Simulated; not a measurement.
**GeSiH4Cl2O: molecular dynamics**

The run: molecular dynamics of GeSiH4Cl2O, SMILES O[SiH](Cl)[GeH2][Cl]. Method and program: RKS BLYP/6-31G*.

The geometry comes from this level: PBE0-D4/def2-TZVP. Figures and captions count atoms from 1; the log counts them from 0 in places.

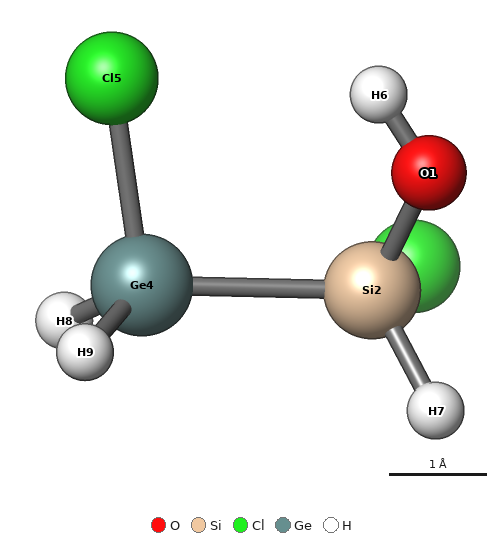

Fig. 1: The starting structure (ball-and-stick view, seen at a tilt; atoms are numbered from 1 in the order of the input). Sticks mark near contacts.

### Input file
```yaml
crystal:
  periodic: [false, false, false]
  atoms:
    - {symbol: O, position_ang: [1.220725, 1.568991, -0.053095]}
    - {symbol: Si, position_ang: [1.127860, -0.040799, 0.190810]}
    - {symbol: Cl, position_ang: [1.958174, -1.113648, -1.352846]}
    - {symbol: Ge, position_ang: [-1.191497, -0.612002, 0.255027]}
    - {symbol: Cl, position_ang: [-2.000306, 0.911027, -1.083645]}
    - {symbol: H, position_ang: [0.555899, 1.951027, -0.635173]}
    - {symbol: H, position_ang: [1.900784, -0.344007, 1.412131]}
    - {symbol: H, position_ang: [-1.581741, -1.965756, -0.351732]}
    - {symbol: H, position_ang: [-1.901499, -0.401133, 1.601625]}
basis:
  gaussian: {orbitals: "6-31G*"}
hamiltonian: {xc: {name: BLYP}}
md: {timestep: 1 fs, n_steps: 50, ensemble: nvt_langevin, temperature: 1500, initial_velocities: maxwell_boltzmann, friction: 0.01, seed: 296}
```

Run on 4 threads of Intel Xeon, 15 GiB of memory available, shared host.

Command:
```bash
dft run in.yaml --threads 4 --pin off --events-out ev --progress --plain --max-ram 10444MiB
```

### Log
```
Functional definition: BLYP
  name "BLYP"
  cite "Becke, Phys. Rev. A 38, 3098 (1988) doi:10.1103/PhysRevA.38.3098"
  cite "Lee, Yang & Parr, Phys. Rev. B 37, 785 (1988) doi:10.1103/PhysRevB.37.785"
  parameter beta = 0.0042
  parameter a = 0.04918
  parameter b = 0.132
  parameter c = 0.2533
  parameter d = 0.349
  exchange = b88_x(beta = beta)
  correlation = lyp_c(a = a, b = b, c = c, d = d)
1334 factors; their error is unknown
mean field evaluation 1: about -91542.2847 eV, gradient 6.0e1 eV
mean field evaluation 2: about -91496.3509 eV, gradient 1.6e2 eV
mean field evaluation 4: about -91548.2447 eV, gradient 9.1e0 eV
mean field evaluation 8: about -91548.4053 eV, gradient 2.1e-1 eV
mean field evaluation 16: about -91548.3450 eV, gradient 1.5e-4 eV
mean field -91548.34495443 eV, -3364.3396233785 hartree, gradient 4.4e-5 eV, S^2 0.000000; 0 other end points of the search recorded, 0 dependent functions left out
the calculation of the forces begins
reference -91548.34532656 eV, -3364.3396370537 hartree; 46, 46 occupied and 69, 69 virtual orbitals, 1334 factors
md step     0: t =     0.00 fs  T =  1333.3 K  F+E_penalty+E_count = -91548.34495443 eV  E_kin = 1.551120 eV  (28 SCF iters)
these checks for a lower state are left out or cut short: starts, cluster_reference, orbital_swaps, neighbouring_geometries, increment
1334 factors; their error is unknown
mean field -91548.28187772 eV, -3364.3373053522 hartree, gradient 2.4e-5 eV, S^2 0.000000; 0 other end points of the search recorded, 0 dependent functions left out
the calculation of the forces begins
reference -91548.28224987 eV, -3364.3373190283 hartree; 46, 46 occupied and 69, 69 virtual orbitals, 1334 factors
md step     1: t =     1.00 fs  T =  1253.2 K  F+E_penalty+E_count = -91548.28187772 eV  E_kin = 1.457869 eV  (29 SCF iters)
[... from here on the SCF iterations and repeated set-up lines of each step are left out, up to the last step ...]
md step     2: t =     2.00 fs  T =  1083.7 K  F+E_penalty+E_count = -91548.06364823 eV  E_kin = 1.260711 eV  (29 SCF iters)
md step     3: t =     3.00 fs  T =   881.4 K  F+E_penalty+E_count = -91547.83401337 eV  E_kin = 1.025389 eV  (29 SCF iters)
md step     4: t =     4.00 fs  T =   810.8 K  F+E_penalty+E_count = -91547.76241358 eV  E_kin = 0.943197 eV  (30 SCF iters)
md step     5: t =     5.00 fs  T =   899.4 K  F+E_penalty+E_count = -91547.77148874 eV  E_kin = 1.046341 eV  (30 SCF iters)
md step     6: t =     6.00 fs  T =   866.3 K  F+E_penalty+E_count = -91547.74747097 eV  E_kin = 1.007794 eV  (30 SCF iters)
md step     7: t =     7.00 fs  T =   740.5 K  F+E_penalty+E_count = -91547.68313672 eV  E_kin = 0.861432 eV  (30 SCF iters)
md step     8: t =     8.00 fs  T =   712.4 K  F+E_penalty+E_count = -91547.62770639 eV  E_kin = 0.828815 eV  (30 SCF iters)
md step     9: t =     9.00 fs  T =   751.2 K  F+E_penalty+E_count = -91547.61239289 eV  E_kin = 0.873847 eV  (29 SCF iters)
md step    10: t =    10.00 fs  T =   804.2 K  F+E_penalty+E_count = -91547.62030381 eV  E_kin = 0.935571 eV  (29 SCF iters)
md step    11: t =    11.00 fs  T =   828.6 K  F+E_penalty+E_count = -91547.59842153 eV  E_kin = 0.963990 eV  (29 SCF iters)
md step    12: t =    12.00 fs  T =   784.5 K  F+E_penalty+E_count = -91547.50403253 eV  E_kin = 0.912697 eV  (29 SCF iters)
md step    13: t =    13.00 fs  T =   750.9 K  F+E_penalty+E_count = -91547.33571255 eV  E_kin = 0.873516 eV  (29 SCF iters)
md step    14: t =    14.00 fs  T =   601.6 K  F+E_penalty+E_count = -91547.18983100 eV  E_kin = 0.699835 eV  (29 SCF iters)
md step    15: t =    15.00 fs  T =   690.2 K  F+E_penalty+E_count = -91547.25851738 eV  E_kin = 0.802950 eV  (28 SCF iters)
md step    16: t =    16.00 fs  T =   933.0 K  F+E_penalty+E_count = -91547.48326046 eV  E_kin = 1.085361 eV  (30 SCF iters)
md step    17: t =    17.00 fs  T =   964.1 K  F+E_penalty+E_count = -91547.61564693 eV  E_kin = 1.121626 eV  (30 SCF iters)
md step    18: t =    18.00 fs  T =   980.8 K  F+E_penalty+E_count = -91547.58134013 eV  E_kin = 1.141023 eV  (30 SCF iters)
md step    19: t =    19.00 fs  T =   882.5 K  F+E_penalty+E_count = -91547.52177882 eV  E_kin = 1.026694 eV  (29 SCF iters)
md step    20: t =    20.00 fs  T =   950.3 K  F+E_penalty+E_count = -91547.48398839 eV  E_kin = 1.105497 eV  (29 SCF iters)
md step    21: t =    21.00 fs  T =   889.7 K  F+E_penalty+E_count = -91547.41524002 eV  E_kin = 1.035021 eV  (29 SCF iters)
md step    22: t =    22.00 fs  T =   900.2 K  F+E_penalty+E_count = -91547.31325437 eV  E_kin = 1.047187 eV  (29 SCF iters)
md step    23: t =    23.00 fs  T =   792.7 K  F+E_penalty+E_count = -91547.26809226 eV  E_kin = 0.922176 eV  (30 SCF iters)
md step    24: t =    24.00 fs  T =   905.7 K  F+E_penalty+E_count = -91547.36169152 eV  E_kin = 1.053587 eV  (30 SCF iters)
md step    25: t =    25.00 fs  T =  1257.2 K  F+E_penalty+E_count = -91547.56026727 eV  E_kin = 1.462520 eV  (30 SCF iters)
md step    26: t =    26.00 fs  T =  1492.8 K  F+E_penalty+E_count = -91547.73947011 eV  E_kin = 1.736586 eV  (29 SCF iters)
md step    27: t =    27.00 fs  T =  1528.1 K  F+E_penalty+E_count = -91547.81673832 eV  E_kin = 1.777702 eV  (30 SCF iters)
md step    28: t =    28.00 fs  T =  1646.5 K  F+E_penalty+E_count = -91547.85172931 eV  E_kin = 1.915495 eV  (30 SCF iters)
md step    29: t =    29.00 fs  T =  1606.6 K  F+E_penalty+E_count = -91547.80742076 eV  E_kin = 1.869024 eV  (29 SCF iters)
md step    30: t =    30.00 fs  T =  1348.5 K  F+E_penalty+E_count = -91547.60617277 eV  E_kin = 1.568728 eV  (29 SCF iters)
md step    31: t =    31.00 fs  T =  1137.7 K  F+E_penalty+E_count = -91547.38879495 eV  E_kin = 1.323574 eV  (28 SCF iters)
md step    32: t =    32.00 fs  T =  1160.4 K  F+E_penalty+E_count = -91547.28552686 eV  E_kin = 1.349993 eV  (30 SCF iters)
md step    33: t =    33.00 fs  T =  1229.5 K  F+E_penalty+E_count = -91547.31363363 eV  E_kin = 1.430297 eV  (30 SCF iters)
md step    34: t =    34.00 fs  T =  1173.8 K  F+E_penalty+E_count = -91547.37768333 eV  E_kin = 1.365499 eV  (30 SCF iters)
md step    35: t =    35.00 fs  T =  1227.6 K  F+E_penalty+E_count = -91547.35288437 eV  E_kin = 1.428077 eV  (30 SCF iters)
md step    36: t =    36.00 fs  T =  1076.4 K  F+E_penalty+E_count = -91547.21109806 eV  E_kin = 1.252224 eV  (29 SCF iters)
md step    37: t =    37.00 fs  T =  1012.5 K  F+E_penalty+E_count = -91547.05418720 eV  E_kin = 1.177911 eV  (30 SCF iters)
md step    38: t =    38.00 fs  T =   959.7 K  F+E_penalty+E_count = -91546.96144156 eV  E_kin = 1.116444 eV  (30 SCF iters)
md step    39: t =    39.00 fs  T =   853.6 K  F+E_penalty+E_count = -91546.83493535 eV  E_kin = 0.992993 eV  (30 SCF iters)
md step    40: t =    40.00 fs  T =   771.4 K  F+E_penalty+E_count = -91546.68610755 eV  E_kin = 0.897446 eV  (29 SCF iters)
md step    41: t =    41.00 fs  T =   754.6 K  F+E_penalty+E_count = -91546.62677066 eV  E_kin = 0.877820 eV  (28 SCF iters)
md step    42: t =    42.00 fs  T =   956.3 K  F+E_penalty+E_count = -91546.73003113 eV  E_kin = 1.112478 eV  (29 SCF iters)
md step    43: t =    43.00 fs  T =  1154.8 K  F+E_penalty+E_count = -91546.96777292 eV  E_kin = 1.343392 eV  (30 SCF iters)
md step    44: t =    44.00 fs  T =  1290.4 K  F+E_penalty+E_count = -91547.23697115 eV  E_kin = 1.501189 eV  (30 SCF iters)
md step    45: t =    45.00 fs  T =  1647.7 K  F+E_penalty+E_count = -91547.48332432 eV  E_kin = 1.916835 eV  (29 SCF iters)
md step    46: t =    46.00 fs  T =  2062.8 K  F+E_penalty+E_count = -91547.67634349 eV  E_kin = 2.399728 eV  (29 SCF iters)
md step    47: t =    47.00 fs  T =  2007.5 K  F+E_penalty+E_count = -91547.70033199 eV  E_kin = 2.335354 eV  (29 SCF iters)
md step    48: t =    48.00 fs  T =  1769.4 K  F+E_penalty+E_count = -91547.55277289 eV  E_kin = 2.058455 eV  (29 SCF iters)
md step    49: t =    49.00 fs  T =  1576.8 K  F+E_penalty+E_count = -91547.42928852 eV  E_kin = 1.834310 eV  (27 SCF iters)
these checks for a lower state are left out or cut short: starts, cluster_reference, orbital_swaps, neighbouring_geometries, increment
1334 factors; their error is unknown
mean field -91547.49350875 eV, -3364.3083333269 hartree, gradient 2.0e-5 eV, S^2 0.000000; 0 other end points of the search recorded, 0 dependent functions left out
the calculation of the forces begins
reference -91547.49388454 eV, -3364.3083471369 hartree; 46, 46 occupied and 69, 69 virtual orbitals, 1334 factors
1334 factors; their error is unknown
mean field evaluation 416: about -91547.5505 eV, gradient 8.2e-1 eV
mean field -91547.49350875 eV, -3364.3083333269 hartree, gradient 2.0e-5 eV, S^2 0.000000; 1 other end points of the search recorded, 0 dependent functions left out
the calculation of the forces begins
reference -91547.49388454 eV, -3364.3083471369 hartree; 46, 46 occupied and 69, 69 virtual orbitals, 1334 factors
md step    50: t =    50.00 fs  T =  1758.0 K  F+E_penalty+E_count = -91547.49350875 eV  E_kin = 2.045182 eV  (29 SCF iters)
```

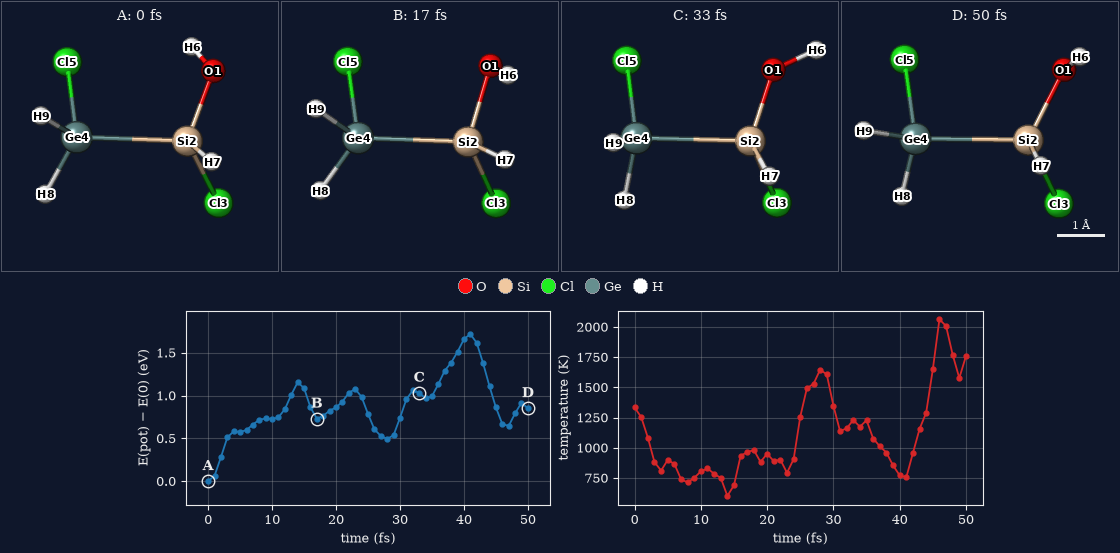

Fig. 2: Frames of the molecular dynamics (ball-and-stick, seen at a tilt) above the curves, on which the letters mark them. The trajectory kept here has 51 frames over 50 fs. The temperature starts at 1333 K, ranges from 602 to 2063 K and averages 1325 K over the second half. The potential energy ends 0.851 eV above its first value. After an unweighted best fit of the last frame on the first, the root-mean-square displacement is 0.57 Å, and H6 has moved furthest (1.36 Å).

```
Total energy: -91547.49388454 eV, -3364.3083471369 hartree
Atom 0 at     1.478026     1.740210    -0.102867 Å, force     0.753332    -0.348568     2.894694 eV/Å
Atom 1 at     1.137625     0.093568     0.263046 Å, force    -0.534552     0.716539    -1.118741 eV/Å
Atom 2 at     1.933755    -1.093901    -1.296142 Å, force    -0.119719     0.211001     0.348903 eV/Å
Atom 3 at    -1.234313    -0.469501     0.305080 Å, force     1.070409     3.139479    -0.866988 eV/Å
Atom 4 at    -2.043326     1.110901    -1.153464 Å, force     0.069999    -0.573996     0.380208 eV/Å
Atom 5 at     1.843487     2.106673     0.817095 Å, force    -0.772702    -0.481453    -2.310168 eV/Å
Atom 6 at     1.678134    -0.359126     1.532519 Å, force     0.701670    -0.094712     0.706734 eV/Å
Atom 7 at    -1.290664    -1.747400    -0.287496 Å, force    -0.220537    -2.859930    -1.648272 eV/Å
Atom 8 at    -2.246125    -0.551481     1.357098 Å, force    -0.947900     0.291640     1.613629 eV/Å
Dipole moment:     0.300120    -0.165491     0.915235 e Å
```

### Trajectory as extended XYZ (Å, eV, eV/Å), 11 of the 51 frames kept, from step=0 to step=50
```
9
Properties=species:S:1:pos:R:3:forces:R:3 step=0 time_fs=0.0 energy=-91548.34495 temperature=1333.3
O     1.2207    1.5690   -0.0531    0.7164   0.8016   0.4504
Si    1.1279   -0.0408    0.1908   -0.1846  -0.5762   0.5158
Cl    1.9582   -1.1136   -1.3528    0.4070  -0.5000  -0.6315
Ge   -1.1915   -0.6120    0.2550    0.2644  -0.4129   0.3818
Cl   -2.0003    0.9110   -1.0836   -0.4020   0.6075  -0.5355
H     0.5559    1.9510   -0.6352   -0.6139   0.3636  -0.5403
H     1.9008   -0.3440    1.4121    0.1189  -0.0117   0.1835
H    -1.5817   -1.9658   -0.3517   -0.1223  -0.3055  -0.1243
H    -1.9015   -0.4011    1.6016   -0.1839   0.0335   0.3002
9
Properties=species:S:1:pos:R:3:forces:R:3 step=5 time_fs=5.0 energy=-91547.77149 temperature=899.4
O     1.1990    1.5641   -0.0638   -0.1343   1.3750  -0.9559
Si    1.1254   -0.0405    0.2271   -0.2809  -0.4798  -1.2007
Cl    1.9355   -1.1286   -1.3596    0.1135  -0.2594  -0.3504
Ge   -1.1715   -0.6057    0.2469   -2.5867  -1.1352   1.2179
Cl   -1.9930    0.9186   -1.0781   -0.1842   0.7401  -0.9777
H     0.7854    1.8918   -0.9240    0.3369  -0.4144   1.1288
H     1.9481   -0.4124    1.3166    0.7109  -0.0833   1.3873
H    -1.7149   -2.0409   -0.4534    0.6030   1.1334   0.7439
H    -2.2459   -0.1309    1.5392    1.4219  -0.8764  -0.9931
9
Properties=species:S:1:pos:R:3:forces:R:3 step=10 time_fs=10.0 energy=-91547.62030 temperature=804.2
O     1.1618    1.5958   -0.0749    0.3807  -0.2425   0.0495
Si    1.1257   -0.0418    0.2470    2.0262  -0.5270   1.2552
Cl    1.9107   -1.1438   -1.3637    0.0397  -0.0490  -0.1843
Ge   -1.1612   -0.6008    0.2441   -2.3519   0.1752   1.1449
Cl   -1.9921    0.9312   -1.0776   -0.0440   0.7703  -1.2147
H     1.1081    1.7369   -1.0443   -0.1585   0.3298   0.0030
H     2.1607   -0.4424    1.4604   -1.4609   0.6534  -1.1883
H    -1.7594   -1.8848   -0.3958    0.3582  -0.2657   0.0985
H    -2.2814   -0.0666    1.3277    1.2104  -0.8445   0.0362
9
Properties=species:S:1:pos:R:3:forces:R:3 step=15 time_fs=15.0 energy=-91547.25852 temperature=690.2
O     1.1501    1.6452   -0.0793    0.6361  -1.7629  -1.1552
Si    1.1453   -0.0523    0.2628    0.5129   1.1987  -0.1007
Cl    1.8871   -1.1510   -1.3699    0.1231  -0.0202  -0.1837
Ge   -1.1667   -0.5931    0.2470    1.9117   0.3625  -1.7457
Cl   -1.9878    0.9532   -1.0908   -0.0027   0.5525  -0.9106
H     1.3738    1.5870   -1.0652   -0.3824   0.8532   0.9084
H     2.1659   -0.2886    1.3213   -0.3261  -0.1664   0.3204
H    -1.7542   -1.7806   -0.3498   -0.2480  -1.9072  -0.8124
H    -2.0743   -0.1920    1.1972   -2.2246   0.8897   3.6795
9
Properties=species:S:1:pos:R:3:forces:R:3 step=20 time_fs=20.0 energy=-91547.48399 temperature=950.3
O     1.1601    1.6612   -0.0899    0.1825  -2.0449   0.2909
Si    1.1666   -0.0572    0.2606   -0.8221   1.9609  -1.2567
Cl    1.8830   -1.1531   -1.3747    0.1728  -0.0852  -0.2493
Ge   -1.1742   -0.5728    0.2429   -2.2000  -1.1177   0.8729
Cl   -1.9784    0.9828   -1.1132   -0.0186   0.0648  -0.1900
H     1.5880    1.5909   -0.9641    0.1250   0.8983  -0.6226
H     2.1709   -0.2112    1.2388    0.8324  -0.5888   1.5435
H    -1.7103   -2.0307   -0.4898    0.7094   1.3568   0.8330
H    -2.1041   -0.2685    1.6488    1.0186  -0.4443  -1.2217
9
Properties=species:S:1:pos:R:3:forces:R:3 step=25 time_fs=25.0 energy=-91547.56027 temperature=1257.2
O     1.1820    1.6509   -0.0841    1.2388  -0.9470  -1.2446
Si    1.1788   -0.0345    0.2470    1.0558   0.9767   1.0742
Cl    1.8815   -1.1422   -1.3657    0.2956  -0.2408  -0.4826
Ge   -1.1869   -0.5484    0.2424   -1.1532  -0.8206   1.4900
Cl   -1.9821    1.0161   -1.1399   -0.0963  -0.1905   0.2166
H     1.7983    1.7722   -0.8907   -0.9479   0.1958   1.2235
H     2.2771   -0.3261    1.3971   -1.3540   0.1248  -0.8877
H    -1.5381   -1.9876   -0.4952    0.2086   1.0058   0.6143
H    -1.9531   -0.4370    1.8666    0.7525  -0.1043  -2.0038
9
Properties=species:S:1:pos:R:3:forces:R:3 step=30 time_fs=30.0 energy=-91547.60617 temperature=1348.5
O     1.2294    1.6325   -0.0947    0.9398   0.7850  -0.3923
Si    1.1884    0.0015    0.2441   -0.2469  -0.0239  -0.0033
Cl    1.8815   -1.1332   -1.3521    0.4172  -0.3572  -0.6755
Ge   -1.2064   -0.5244    0.2503    2.0357   2.9589  -0.3525
Cl   -1.9868    1.0512   -1.1603   -0.2332  -0.3709   0.5516
H     1.9488    2.0968   -0.6289   -0.8001  -0.8797   0.7802
H     2.0879   -0.5310    1.3511   -0.3109   0.4560  -0.0334
H    -1.3336   -1.7606   -0.4005   -0.5811  -2.8157  -1.6005
H    -1.6126   -0.6277    1.6452   -1.2205   0.2475   1.7256
9
Properties=species:S:1:pos:R:3:forces:R:3 step=35 time_fs=35.0 energy=-91547.35288 temperature=1227.6
O     1.2915    1.6291   -0.1189   -0.1063   0.7953   0.4176
Si    1.1890    0.0396    0.2503   -1.7588  -0.1773  -1.8458
Cl    1.8900   -1.1273   -1.3457    0.3890  -0.1505  -0.3950
Ge   -1.2228   -0.4974    0.2604    2.1353  -0.9122  -1.3409
Cl   -1.9910    1.0745   -1.1725   -0.4398  -0.4444   0.6103
H     1.9727    2.2945   -0.3254    0.2897  -0.4528   0.0898
H     1.7993   -0.6639    1.3174    1.0760  -0.1184   1.5991
H    -1.1504   -1.9829   -0.4699   -0.5473   1.1219   0.3745
H    -1.5226   -0.7714    1.7355   -1.0379   0.3384   0.4904
9
Properties=species:S:1:pos:R:3:forces:R:3 step=40 time_fs=40.0 energy=-91546.68611 temperature=771.4
O     1.3481    1.6384   -0.1172    1.5642   3.0958   0.4637
Si    1.1861    0.0790    0.2478   -1.1570  -2.6317   0.4786
Cl    1.9039   -1.1229   -1.3370    0.2658   0.1446   0.0107
Ge   -1.2299   -0.4819    0.2719    1.3958  -2.0557   0.3066
Cl   -2.0010    1.0913   -1.1760   -0.5014  -0.4543   0.5086
H     2.0315    2.3898    0.0490   -1.1906  -1.9291  -0.2467
H     1.6168   -0.7752    1.4898    0.3871   1.1507  -0.4539
H    -1.0432   -2.1020   -0.5121   -0.7201   1.8720   0.7649
H    -1.7245   -0.8998    1.9417   -0.0438   0.8077  -1.8326
9
Properties=species:S:1:pos:R:3:forces:R:3 step=45 time_fs=45.0 energy=-91547.48332 temperature=1647.7
O     1.4084    1.6845   -0.1173   -0.1645  -0.1433  -0.0887
Si    1.1655    0.0937    0.2464   -0.9879  -1.8661   0.8565
Cl    1.9186   -1.1137   -1.3160    0.1236   0.2142   0.1227
Ge   -1.2364   -0.4704    0.2863    0.7233  -0.5227   0.2279
Cl   -2.0113    1.1077   -1.1691   -0.3495  -0.5671   0.5095
H     1.9721    2.2401    0.4253    0.6249   0.4933   0.4675
H     1.5947   -0.7012    1.5666    0.3073   1.2003  -0.8885
H    -1.0928   -1.9179   -0.3830   -0.5365   0.4613  -0.0567
H    -1.9703   -0.8256    1.7503    0.2593   0.7302  -1.1502
9
Properties=species:S:1:pos:R:3:forces:R:3 step=50 time_fs=50.0 energy=-91547.49351 temperature=1758.0
O     1.4780    1.7402   -0.1029    0.7533  -0.3486   2.8947
Si    1.1376    0.0936    0.2630   -0.5346   0.7165  -1.1187
Cl    1.9338   -1.0939   -1.2961   -0.1197   0.2110   0.3489
Ge   -1.2343   -0.4695    0.3051    1.0704   3.1395  -0.8670
Cl   -2.0433    1.1109   -1.1535    0.0700  -0.5740   0.3802
H     1.8435    2.1067    0.8171   -0.7727  -0.4815  -2.3102
H     1.6781   -0.3591    1.5325    0.7017  -0.0947   0.7067
H    -1.2907   -1.7474   -0.2875   -0.2205  -2.8599  -1.6483
H    -2.2461   -0.5515    1.3571   -0.9479   0.2916   1.6136
```

### Results in brief

- outcome: finished
- mean temperature over the second half: 1325 K
- trajectory: 50 steps, 50 fs
- ensemble: nvt_langevin
- temperature in the input: 1500 K
- time step: 1 fs
- potential energy (last step): −91547.4939 eV
- SCF solution under orbital rotations (last step): stable
- largest force (length of the vector) (last step): 3.428 eV/Å
- dipole moment (last step): 4.69 D
- wall time: 42 s (CPU time 2.5 min)
- peak memory: 0.2 GiB

So short a trajectory is not equilibrated. The logged temperature at the start can lie below the typed one, since it is counted over all degrees of freedom.
